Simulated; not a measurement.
# Where a muon stops in MgF₂, and what it shows

A positive muon was put into MgF₂ as a hydrogen nucleus and the atoms around it relaxed (PBE, 25 atoms, positive charge). The curve is the spin polarisation of such muons in a powder without a field. Only the six nearest nuclei were taken into account, and all of them at rest. The muon's own zero-point motion, large for so light a particle, is left out.

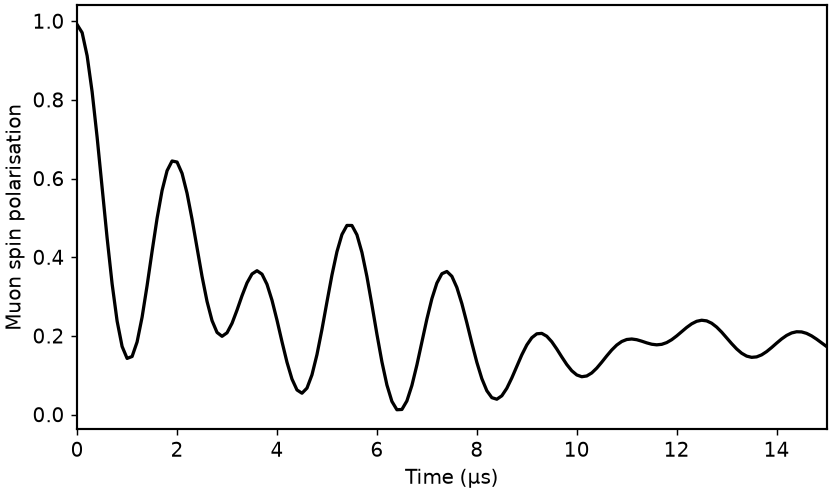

The relaxed muon sits 1.17 Å from two ¹⁹F nuclei. This is the F–µ–F state, in which the muon draws two fluoride ions towards itself. The polarisation falls to 0.14 at 1.0 µs and then oscillates. With the nuclei 5 % further away the pattern would be slower by a factor of 1.16, since the dipolar frequency (0.225 MHz here) goes as 1/r³. The muon was started from two positions. This one led to the lowest energy.

Unless a measurement is named, the values are calculated.

Measured cost of the runs behind these results (relaxation of atoms and fields at the nuclei, PBE, Mg8HF16, 25 atoms, charge +1, k-mesh 2×2×2, cutoff 420 eV): 2 runs, 18 to 56 s each, on 2 threads of Arm Neoverse V2, shared host.
